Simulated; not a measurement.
# Se on the C site in MgAl₂C₂: how the atoms around it move

Se on the C site in MgAl₂C₂, a crystal with space group P3̄m1: charge state +1, in a supercell of 90 atoms whose total spin moment was set to 1 μB. The atoms were relaxed with PBEsol.

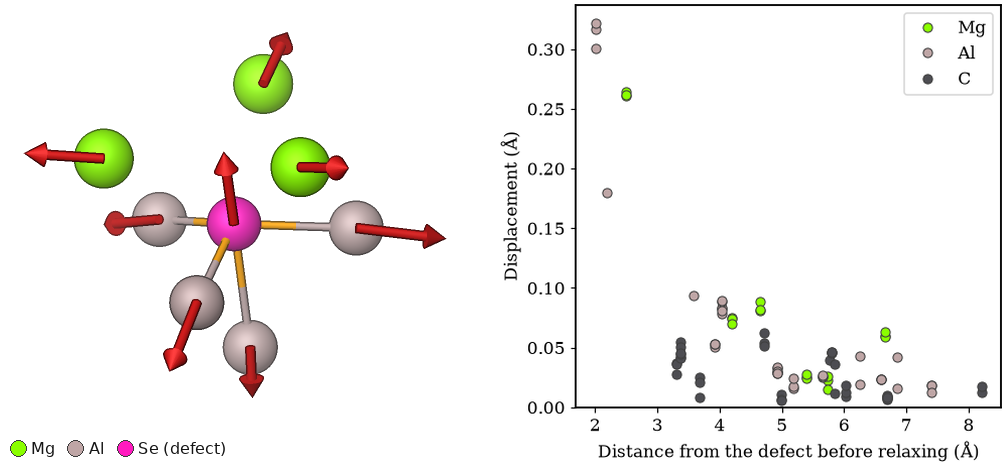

Left: the surroundings of the defect before relaxing, with arrows 5 times as long as the displacements. Right: how far each other atom moves.

The nearest neighbours of the Se atom are four Al. Their distance from it grows from 2.05 to 2.45 Å on average. Three Mg from farther out come as near as that, 2.59 Å away. Se itself leaves the site's centre by 0.27 Å. The largest displacement of another atom is 0.32 Å; beyond 5.1 Å, half the shortest distance between a defect and its periodic image, no atom moves by more than 0.07 Å.

Measured cost: 3.5 min on 4 threads of Arm Neoverse V2, shared host (relaxation of atoms, PBEsol, spin-polarised, Mg18Al36C35Se, 90 atoms, charge +1, k-mesh 1×1×1, cutoff 420 eV).
